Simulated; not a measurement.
# Optical spectrum of K2CdSe2O6, level by level

How far do the settings move the optical read-outs of K2CdSe2O6?

Method: DFT, PBE, plane-wave PAW, default files, scalar-relativistic, independent-particle optical response without local fields.

### Step 1. The starting structure

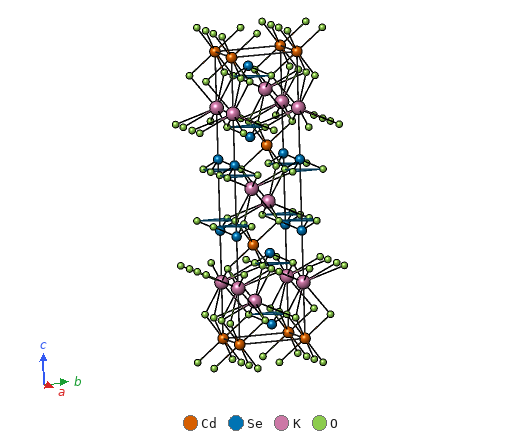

The cell as given, slightly off an axis (cadmium orange, selenium blue, potassium pink, oxygen green). This picture shows the conventional cell, with its axes. Some periodic images of atoms are drawn too.

### Step 2. Spectrum

With the density converged, the vertical transitions are summed over the zone.

Input file input.yaml:

```yaml
crystal:
  lattice:
    - [2.84875, 1.6447265794, 6.3162]
    - [-2.84875, 1.6447265794, 6.3162]
    - [0.0, -3.2894531587, 6.3162]
  atoms:
    - { symbol: Cd, position: [0.0, 0.0, 0.0] }
    - { symbol: Se, position: [0.3760333333, 0.3760333333, 0.3760333333] }
    - { symbol: Se, position: [0.6239666667, 0.6239666667, 0.6239666667] }
    - { symbol: K, position: [0.1960733333, 0.1960733333, 0.1960733333] }
    - { symbol: K, position: [0.8039266667, 0.8039266667, 0.8039266667] }
    - { symbol: O, position: [0.25804, 0.25804, 0.72374] }
    - { symbol: O, position: [0.72374, 0.25804, 0.25804] }
    - { symbol: O, position: [0.25804, 0.72374, 0.25804] }
    - { symbol: O, position: [0.27626, 0.74196, 0.74196] }
    - { symbol: O, position: [0.74196, 0.74196, 0.27626] }
    - { symbol: O, position: [0.74196, 0.27626, 0.74196] }
kpoints:
  mp_grid: { grid: [5, 5, 5] }
scf:
  occupations: { method: fixed }
hamiltonian:
  xc: pbe
  pseudopotentials: { kind: paw }
output:
  optics:
    e_range: [0, 14]
    de: 0.05
    sigma: 0.1
    nscf_kmesh: { grid: [6, 6, 6] }
    bands: { spectra_wanted_up_to: 14 }
```

The run is started by

```sh
$ dft run input.yaml --threads 4 --pin off --max-ram 8192MiB --backend cpu --events-out ev --progress --plain --runs-dir out
```

Numbers of over 12 decimals in the logs are rounded to 6 here.

The log of the run:

```text
[...]
Crystal: 11 atoms, lattice volume = 177.564 Å³
Basis set: ecut = 420 eV, 3465 PW (Γ)
Bands: 64, of which v1, the nominal top of the filled ones, is band 53 counted from 1 (52 counted from 0)
[...]
Space group: R-3m (ITA 166), of the structure as read, at distance tolerance 5.6e-5 Å
k-points: 19 of 125
[...]
preconditioner: auto → Resta (q_TF=auto, 2.504 Å⁻¹)  ε∞=3.8  [insulator: Δε(μ)=3.847 eV  Ē_g=14.275 eV  n_scr=46 (ndim 8)  ℏωp=24.0 eV  f_vac=0.079  ε∞_Penn≈3.8]
[...]
SCF 1 converged in 10 iterations: F = -25671.838115 eV  dr2 = 4.57e-12
[...]
SCF converged after 10 iterations
Free energy (F): -25671.838115 eV
[...]
Fermi energy:    5.755094 eV
[...]
(head of the table of spectra)
# eps_inf(xx yy zz) = 3.786326 3.786326 3.147274
# eps_inf_bands = all
# eps_inf_summed_bands(xx yy zz) = 3.653618 3.653618 2.999555
# eps_inf_completed(xx yy zz) = 3.786326 3.786326 3.147274
# k_sum = mesh_cells
# eps2_relative_error = 0.0011
# eps_inf_relative_error = 0.0038
# f_sum_n_eff(xx yy zz) = 45.304517 45.304517 43.381528 of n_electrons = 106.000000
# f_sum_n_eff_momentum_only(xx yy zz) = 46.064588 46.064588 44.053014
# n_bands = 107
# n_bands_set_by = photon_energy
# valid_up_to_ev = 22.363127
# evaluated_top_ev = 124.400000
# all_electron_strengths = true
# band_completion = completed
# lanczos_steps = 9
# wanted_up_to_ev = 14.000000
# change_inside_cells = 0.0005 (estimated)
```

Run time: 94 s. Hardware: 4 threads of Arm Neoverse V2, shared host; peak memory 2.4 GiB.

This step gave:

- electronic dielectric constant ε∞, mean over x, y and z (by symmetry where fewer were run): 3.573
- absorption onset, first axis (α over 10⁴ cm⁻¹, or the direct gap if that lies higher): 4.271 eV
- main peak of Im epsilon, first axis: 7.276 eV
- least direct gap on the mesh: 4.186 eV
- bands summed: 107
- spectra valid up to: 22.36 eV
- program's estimate of the k-sum error in Im epsilon: 0.11 %
- electrons in the f-sum: 45.30

The Im ε has structure finer than the step of the table below, so its rows give means over 1 eV, whole bins alone (the curve runs from 0 to 14 eV). Peaks (eV: height): E ∥ x or y 4.5: 1.35, 5.2: 5.11, 7.3: 5.35, 8.8: 4.08, 9.9: 2.98, 11.0: 3.00; E ∥ z 6.0: 3.51, 8.1: 3.20, 9.6: 5.48, 11.7: 3.42.

Im ε against photon energy; means over each step:

| photon energy (eV) | E ∥ x or y | E ∥ z |
| --- | --- | --- |
| 3 | 0 | 0 |
| 4 | 0.182 | 0.0758 |
| 5 | 3.08 | 0.919 |
| 6 | 3.41 | 2.42 |
| 7 | 4.20 | 1.59 |
| 8 | 2.66 | 1.69 |
| 9 | 3.28 | 2.22 |
| 10 | 2.48 | 4.56 |
| 11 | 2.76 | 2.80 |
| 12 | 1.96 | 2.36 |
| 13 | 1.23 | 1.42 |

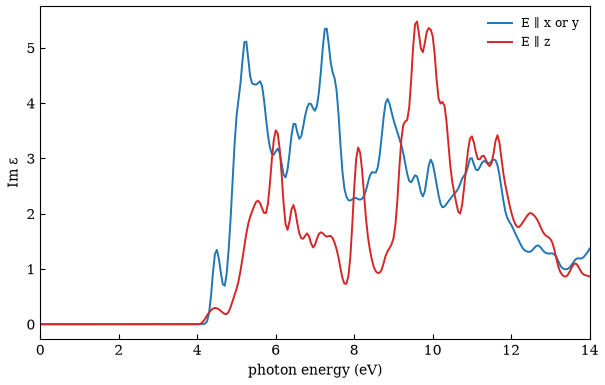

Im ε against photon energy.

### Step 3. Functional LDA

Another local or semilocal functional on the same cell shows how much of the result is the choice of functional.

This step: DFT, LDA, plane-wave PAW, default files, scalar-relativistic, independent-particle optical response without local fields.

input.yaml, as its differences from that of step 2:

```diff
@@ -22,3 +22,3 @@
 hamiltonian:
-  xc: pbe
+  xc: lda
   pseudopotentials: { kind: paw }
```

The log of the run:

```text
[...]
Crystal: 11 atoms, lattice volume = 177.564 Å³
Basis set: ecut = 420 eV, 3465 PW (Γ)
Bands: 64, of which v1, the nominal top of the filled ones, is band 53 counted from 1 (52 counted from 0)
[...]
k-points: 19 of 125
[...]
SCF 1 converged in 11 iterations: F = -25207.527655 eV  dr2 = 3.34e-12
[...]
SCF converged after 11 iterations
Free energy (F): -25207.527655 eV
[...]
Fermi energy:    5.367355 eV
[...]
(head of the table of spectra)
# eps_inf(xx yy zz) = 3.910151 3.910151 3.251765
# eps_inf_bands = all
# eps_inf_summed_bands(xx yy zz) = 3.779334 3.779334 3.106210
# eps_inf_completed(xx yy zz) = 3.910151 3.910151 3.251765
# k_sum = mesh_cells
# eps2_relative_error = 0.0011
# eps_inf_relative_error = 0.0038
# f_sum_n_eff(xx yy zz) = 45.586420 45.586420 43.689071 of n_electrons = 106.000000
# f_sum_n_eff_momentum_only(xx yy zz) = 46.536981 46.536981 44.564421
# n_bands = 108
# n_bands_set_by = photon_energy
# valid_up_to_ev = 22.799581
# evaluated_top_ev = 124.100000
# all_electron_strengths = true
# band_completion = completed
# lanczos_steps = 9
# wanted_up_to_ev = 14.000000
# change_inside_cells = 0.0004 (estimated)
```

The job ended after 98 s (4 threads; peak memory 2.5 GiB; 6.2 min of CPU time).

Numbers from this step:

| Item | Value |
| --- | --- |
| electronic dielectric constant ε∞, mean over x, y and z (by symmetry where fewer were run) | 3.691 |
| absorption onset, first axis (α over 10⁴ cm⁻¹, or the direct gap if that lies higher) | 4.154 eV |
| main peak of Im epsilon, first axis | 5.105 eV |
| least direct gap on the mesh | 3.958 eV |
| bands summed | 108 |
| spectra valid up to | 22.80 eV |
| electrons in the f-sum | 45.59 |

The Im ε, E ∥ x or y has structure finer than the step of the table below, so its rows give means over 1 eV, whole bins alone (the curve runs from 0 to 14 eV). Peaks (eV: height): base run 4.5: 1.35, 5.2: 5.11, 7.3: 5.35, 8.8: 4.08, 9.9: 2.98, 11.0: 3.00; functional LDA 4.3: 1.40, 5.1: 5.55, 7.2: 5.38, 8.8: 4.03, 10.8: 3.23.

The runs together, line E ∥ x or y. Im ε, E ∥ x or y against photon energy; means over each step:

| photon energy (eV) | base run | functional LDA |
| --- | --- | --- |
| 3 | 0 | 0 |
| 4 | 0.182 | 0.331 |
| 5 | 3.08 | 3.64 |
| 6 | 3.41 | 3.41 |
| 7 | 4.20 | 4.33 |
| 8 | 2.66 | 2.74 |
| 9 | 3.28 | 3.38 |
| 10 | 2.48 | 2.54 |
| 11 | 2.76 | 2.96 |
| 12 | 1.96 | 1.74 |
| 13 | 1.23 | 1.26 |

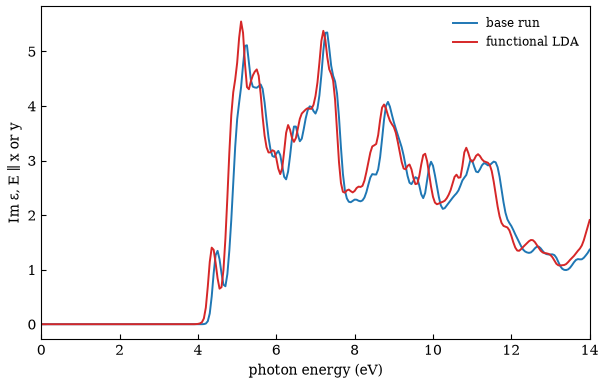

Im ε, E ∥ x or y, plotted against photon energy.

ε∞ goes from 3.57 to 3.69, the least direct gap goes from 4.19 to 3.96 eV, the onset goes from 4.27 to 4.15 eV and the main peak, at 7.28 eV before, now lies at 5.10 eV (another peak of like height takes the lead), at about the same cost.

### Step 4. Functional r2SCAN

The geometry of step 2 again, with the functional and the cutoff changed.

One rung up from the GGA: a meta-GGA.

This step: DFT, r2SCAN, plane-wave PAW, default files, scalar-relativistic, independent-particle optical response without local fields.

input.yaml, as its differences from that of step 3:

```diff
@@ -22,3 +22,3 @@
 hamiltonian:
-  xc: lda
+  xc: r2scan
   pseudopotentials: { kind: paw }
```

Total energies of two functionals don't compare. The cutoff isn't typed and follows the default for these files.

The log of the run:

```text
[...]
Crystal: 11 atoms, lattice volume = 177.564 Å³
Basis set: ecut = 500 eV, 4517 PW (Γ), exchange–correlation on 216×216×216 points (64 copies of the dense FFT grid, shifted against one another)
Bands: 64, of which v1, the nominal top of the filled ones, is band 53 counted from 1 (52 counted from 0)
[...]
k-points: 19 of 125
[...]
SCF 1 converged in 11 iterations: F = -25720.811578 eV  dr2 = 3.74e-12
[...]
SCF converged after 11 iterations
Free energy (F): -25720.811578 eV
[...]
Fermi energy:    5.386216 eV
[...]
(head of the table of spectra)
# eps_inf(xx yy zz) = 3.494604 3.494604 2.935801
# eps_inf_bands = all
# eps_inf_summed_bands(xx yy zz) = 3.364906 3.364906 2.791407
# eps_inf_completed(xx yy zz) = 3.494604 3.494604 2.935801
# k_sum = mesh_cells
# eps2_relative_error = 0.0011
# eps_inf_relative_error = 0.0039
# f_sum_n_eff(xx yy zz) = 47.102288 47.102288 45.034383 of n_electrons = 106.000000
# f_sum_n_eff_momentum_only(xx yy zz) = 43.807125 43.807125 41.808080
# n_bands = 107
# n_bands_set_by = photon_energy
# valid_up_to_ev = 23.428365
# evaluated_top_ev = 128.250000
# all_electron_strengths = true
# band_completion = completed
# lanczos_steps = 9
# wanted_up_to_ev = 14.000000
# change_inside_cells = 0.0004 (estimated)
```

Wall time 3.3 min (4 threads); peak memory 3.1 GiB; 12 min of CPU time.

Numbers from this step:

| Quantity | Value |
| --- | --- |
| electronic dielectric constant ε∞, mean over x, y and z (by symmetry where fewer were run) | 3.308 |
| absorption onset, first axis (α over 10⁴ cm⁻¹, or the direct gap if that lies higher) | 4.786 eV |
| main peak of Im epsilon, first axis | 5.774 eV |
| least direct gap on the mesh | 4.786 eV |
| bands summed | 107 |
| spectra valid up to | 23.43 eV |
| electrons in the f-sum | 47.10 |

The Im ε, E ∥ x or y has structure finer than the step of the table below, so its rows give means over 0.5 eV, whole bins alone (the curve runs from 0 to 14 eV). Peaks (eV: height): base run 4.50: 1.35, 5.25: 5.11, 7.30: 5.35, 8.85: 4.08, 9.95: 2.98, 11.00: 3.00; functional r2SCAN 5.75: 4.85, 7.80: 4.73, 9.45: 3.81, 12.40: 2.86.

The runs together, line E ∥ x or y. Im ε, E ∥ x or y against photon energy; means over each step:

| photon energy (eV) | base run | functional r2SCAN |
| --- | --- | --- |
| 3.5 | 0 | 0 |
| 4.0 | 0.00430 | 0 |
| 4.5 | 0.829 | 0.0383 |
| 5.0 | 3.41 | 0.957 |
| 5.5 | 4.39 | 2.87 |
| 6.0 | 3.10 | 3.93 |
| 6.5 | 3.35 | 2.83 |
| 7.0 | 4.20 | 3.01 |
| 7.5 | 4.21 | 3.94 |
| 8.0 | 2.28 | 3.94 |
| 8.5 | 2.82 | 2.11 |
| 9.0 | 3.67 | 2.36 |
| 9.5 | 2.64 | 3.43 |
| 10.0 | 2.58 | 2.63 |
| 10.5 | 2.32 | 2.31 |
| 11.0 | 2.84 | 2.12 |
| 11.5 | 2.89 | 2.55 |
| 12.0 | 1.83 | 2.55 |
| 12.5 | 1.36 | 2.51 |
| 13.0 | 1.26 | 1.47 |
| 13.5 | 1.08 | 1.28 |

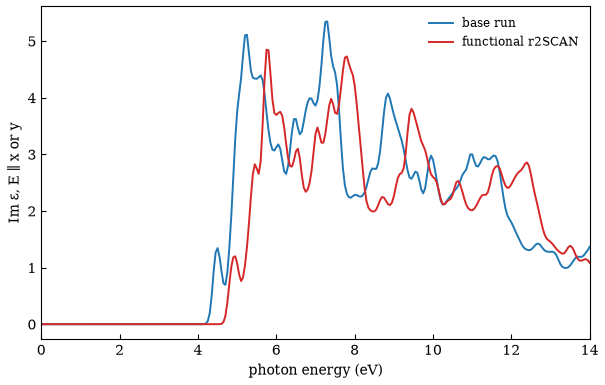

Im ε, E ∥ x or y against photon energy.

ε∞ goes from 3.57 to 3.31, the least direct gap goes from 4.19 to 4.79 eV, the onset goes from 4.27 to 4.79 eV and the main peak goes from 7.28 to 5.77 eV, at 2.1 times the base run's time.

### Step 5. Static response with local fields, r2SCAN

A static field by perturbation theory: the induced potential is included, and the Born charges come with it.

This step: DFT, r2SCAN, plane-wave PAW, default files, scalar-relativistic, static field response by perturbation theory with local fields.

input.yaml, as its differences from that of step 4:

```diff
@@ -24,8 +24,2 @@
   pseudopotentials: { kind: paw }
-output:
-  optics:
-    e_range: [0, 14]
-    de: 0.05
-    sigma: 0.1
-    nscf_kmesh: { grid: [6, 6, 6] }
-    bands: { spectra_wanted_up_to: 14 }
+dielectric: {}
```

The log of the run:

```text
[...]
Crystal: 11 atoms, lattice volume = 177.564 Å³
Basis set: ecut = 500 eV, 4517 PW (Γ), exchange–correlation on 216×216×216 points (64 copies of the dense FFT grid, shifted against one another)
Bands: 64, of which v1, the nominal top of the filled ones, is band 53 counted from 1 (52 counted from 0)
[...]
k-points: 39 of 125 (irreducible under 2 space group operations, time reversal used)
[...]
SCF 1 converged in 10 iterations: F = -25720.811578 eV  dr2 = 3.82e-11
[...]
DFPT response loops at Γ: preconditioner auto → Resta (q_TF=auto, 2.504 Å⁻¹)  ε∞=3.7 (no band partly filled); β = 1.00, the filter's whole step (`scf.mixing.beta` (0.50) is not read by the response loops at its default; to damp them type it under 1.00, their step now; it binds the ground state too); Broyden in place of MSR1
SCF converged after 10 iterations
Free energy (F): -25720.811578 eV
[...]
Fermi energy:    5.386216 eV
[...]
ε∞ (high-frequency dielectric tensor):
[...]
```

The job ended after 4.6 min (4 threads; peak memory 4 GiB).

This step gave:

| Property | Result |
| --- | --- |
| electronic dielectric constant ε∞, mean over x, y and z (by symmetry where fewer were run) | 2.983 |

ε∞ with local fields:

```
3.18 0.00 0.00
0.00 3.18 0.00
0.00 0.00 2.58
```

Diagonal elements. Born, by row:

| atom | Z*xx (e) | Z*yy (e) | Z*zz (e) |
| --- | --- | --- | --- |
| Cd1 | 2.851 | 2.851 | 1.826 |
| Se2 | 2.985 | 2.985 | 1.014 |
| Se3 | 2.985 | 2.985 | 1.014 |
| K4 | 1.215 | 1.215 | 1.384 |
| K5 | 1.215 | 1.215 | 1.384 |
| O6 | -1.055 | -2.696 | -1.104 |
| O7 | -2.285 | -1.465 | -1.104 |
| O8 | -2.285 | -1.465 | -1.104 |
| O9 | -2.285 | -1.465 | -1.104 |
| O10 | -1.055 | -2.696 | -1.104 |
| O11 | -2.285 | -1.465 | -1.104 |

The principal values of the ε∞ with local fields are 2.58, 3.18 and 3.18.

### Step 6. Cost and result

Missteps, static runs and runs along another axis are left out of this table.

Times are for 4 threads of Arm Neoverse V2, shared host. Results by setting:

| no. | run | electronic dielectric constant ε∞, mean over x, y and z (by symmetry where fewer were run) | main peak of Im epsilon, first axis (eV) | least direct gap on the mesh (eV) | absorption onset, first axis (α over 10⁴ cm⁻¹, or the direct gap if that lies higher) (eV) | time | memory (GiB) |
| --- | --- | --- | --- | --- | --- | --- | --- |
| 1 | spectrum | 3.573 | 7.276 | 4.186 | 4.271 | 94 s | 2.4 |
| 2 | functional LDA | 3.691 | 5.105 | 3.958 | 4.154 | 98 s | 2.5 |
| 3 | functional r2SCAN | 3.308 | 5.774 | 4.786 | 4.786 | 3.3 min | 3.1 |

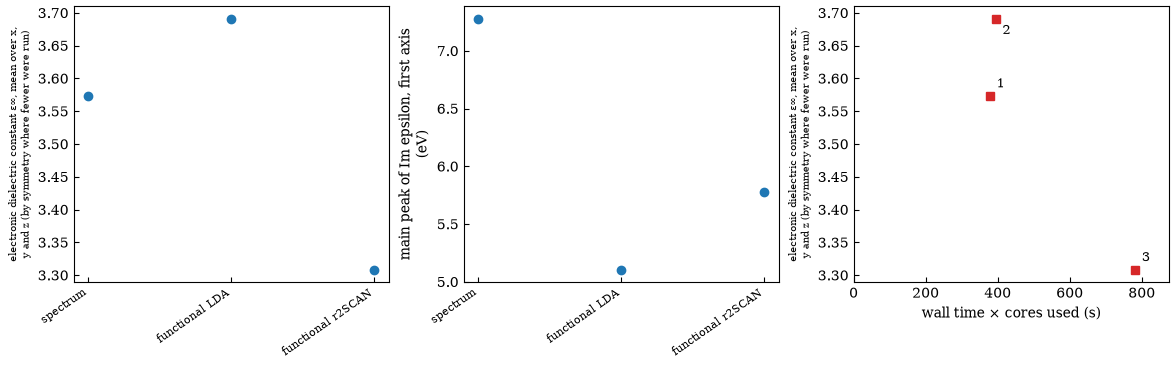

The series as plots; the last panel sets the first result against cost, with the runs numbered as in the table.

### Step 7. What came out

| Item | Value |
| --- | --- |
| electronic dielectric constant ε∞, mean over x, y and z (by symmetry where fewer were run) (independent particles) | 3.57 |
| absorption onset, first axis (α over 10⁴ cm⁻¹, or the direct gap if that lies higher) | 4.27 eV |
| main peak of Im epsilon, first axis | 7.28 eV |
| electronic dielectric constant ε∞, mean over x, y and z (by symmetry where fewer were run) (static response with local fields, r2SCAN) | 2.98 |

ε∞ moves most in “functional r2SCAN” (-7 %) and “functional LDA” (+3 %). The absorption coefficient passes 10⁴ cm⁻¹ at 4.27 eV, in the ultraviolet, so the visible is passed. Across the runs of step 6 the electronic dielectric constant ε∞, mean over x, y and z (by symmetry where fewer were run) runs from 3.31 (functional r2SCAN) to 3.69 (functional LDA), while the wall time spans a factor of 2.1. In the base spectrum excitons and phonon-assisted transitions are missing, and so are local fields; PBE gaps are as a rule too small, which pulls the onset down and ε∞ up. In the base run ε includes the program's bounded estimate of what the bands above those summed add.

[Logs are printed without paths, hosts, clocks, repeated set-up lines and the standing remarks that a program may print on its own settings, such as how far it seeks lower states.]

[Hosts, paths, dates, database ids (printed as entryN), source tags and the programs' standing remarks are cut or masked in the printed files.]
